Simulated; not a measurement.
C2NaO (charge −1): single-point calculation

- system: C2NaO, charge −1
- method: RKS wB97M-V/def2-TZVPPD

The geometry comes from this level: PBE0-D4/def2-TZVPD.

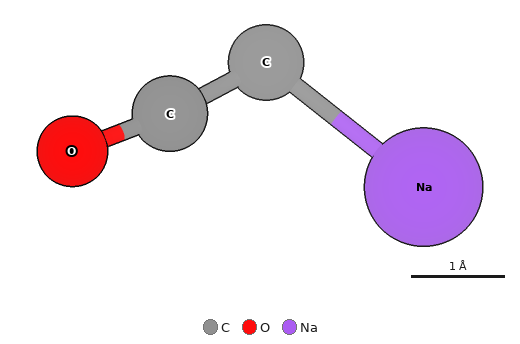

Figure 1. The structure (ball-and-stick view, seen at a tilt). Sticks mark near contacts. Bond lengths as drawn: C–C 1.29 Å, C–Na 2.19 Å and C–O 1.22 Å.

**Input**
```yaml
crystal:
  periodic: [false, false, false]
  atoms:
    - {symbol: C, position_ang: [1.244014, 0.562828, 0.177238]}
    - {symbol: C, position_ang: [0.075207, 0.163549, 0.547780]}
    - {symbol: O, position_ang: [-1.037674, -0.096979, 0.975115]}
    - {symbol: Na, position_ang: [2.110303, -0.907118, -1.197337]}
basis:
  gaussian: {orbitals: "def2-TZVPPD.json"}
total_charge: -1
hamiltonian: {xc: {name: wB97M-V}}
```

Run on 2 threads of Arm Neoverse V1, 23 GiB of memory available, shared host.

Launch command:
```bash
dft run in.yaml --threads 2 --pin off --events-out ev --progress --plain --max-ram 4352MiB
```

**What the program printed**
```
Functional definition: wB97M-V
  name "wB97M-V"
  cite "Mardirossian & Head-Gordon, J. Chem. Phys. 144, 214110 (2016) doi:10.1063/1.4952647"
  cite "Becke, J. Chem. Phys. 107, 8554 (1997) doi:10.1063/1.475007"
  cite "Vydrov & Van Voorhis, J. Chem. Phys. 133, 244103 (2010) doi:10.1063/1.3521275"
  # Of w^i u^j: cxij and so on, Table III.
  parameter omega = 0.3/bohr
  parameter cx = 0.15
  parameter cx01 = 1.007
  parameter cx10 = 0.259
  parameter css00 = 0.443
  parameter css04 = -1.437
  parameter css10 = -4.535
  parameter css20 = -3.390
  parameter css43 = 4.278
  parameter cos00 = 1.000
  parameter cos10 = 1.358
  parameter cos20 = 2.924
  parameter cos21 = -8.812
  parameter cos60 = -1.390
  parameter cos61 = 9.142
  parameter b = 6.0
  parameter c = 0.01
  gx(w, u) = 1 - cx + cx01*u + cx10*w
  gss(w, u) = css00 + css04*u^4 + css10*w + css20*w^2 + css43*w^4*u^3
  gos(w, u) = cos00 + cos10*w + (cos20 + cos21*u)*w^2 + (cos60 + cos61*u)*w^6
  exchange = spin_sum(e_x_unif_sr(omega)*gx(b97_w, b97_u_x)) + cx*exact_x_sr(omega) + exact_x_lr(omega)
  correlation = spin_sum(e_c_pw_mod_same_spin*gss(b97_w, b97_u_same))
      + integral(e_c_pw_mod_opposite_spin*gos(b97_w_opposite, b97_u_opposite)) + vv10(b, c)
850 factors; their error is unknown
283 factors; integrals over basis functions are off by at most 3.9e-5 eV
mean field evaluation 1: about -8530.4870 eV, gradient 4.3e1 eV
mean field evaluation 2: about -8523.6587 eV, gradient 6.2e1 eV
mean field evaluation 4: about -8535.1881 eV, gradient 4.4e0 eV
mean field evaluation 8: about -8535.2347 eV, gradient 4.5e-1 eV
mean field evaluation 16: about -8535.2575 eV, gradient 4.0e-3 eV
mean field -8535.25751413 eV, -313.6649282391 hartree, gradient 2.7e-5 eV, S^2 0.000000; 1 other end points of the search recorded, 0 dependent functions left out
reference -8535.25760292 eV, -313.6649315020 hartree; 16, 16 occupied and 133, 133 virtual orbitals, 850 factors
Total energy: -8535.25760292 eV, -313.6649315020 hartree
```

**Results in brief**

| quantity | value |
| --- | --- |
| outcome | converged |
| total energy | −8535.2576 eV |
| SCF solution under orbital rotations | stable |
| wall time | 11 s (CPU time 21 s) |
| peak memory | 0.37 GiB |
